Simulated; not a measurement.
Atomic boron (B); electrons: [He] 2s2 2p1 (high spin). Level of theory: non-relativistic Kohn-Sham, r2SCAN, spin-polarised, spherical densities, point nucleus. Computed with the in-house radial solver.

Wanted: the radial spin density.

The curve integrates to 1 unpaired electron, held by 2p (+1). Its largest value, 0.419 electrons/bohr, lies near r = 1.5 bohr. Regions of the opposite sign are negligible. At the nucleus the spin density is −0.000494 bohr⁻³.

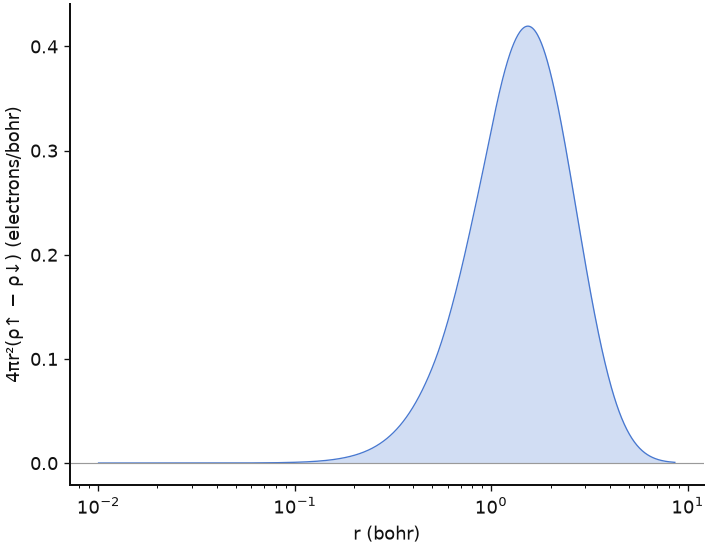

Run time: the run behind this took 0.11 s of wall time on one thread (processor not recorded).
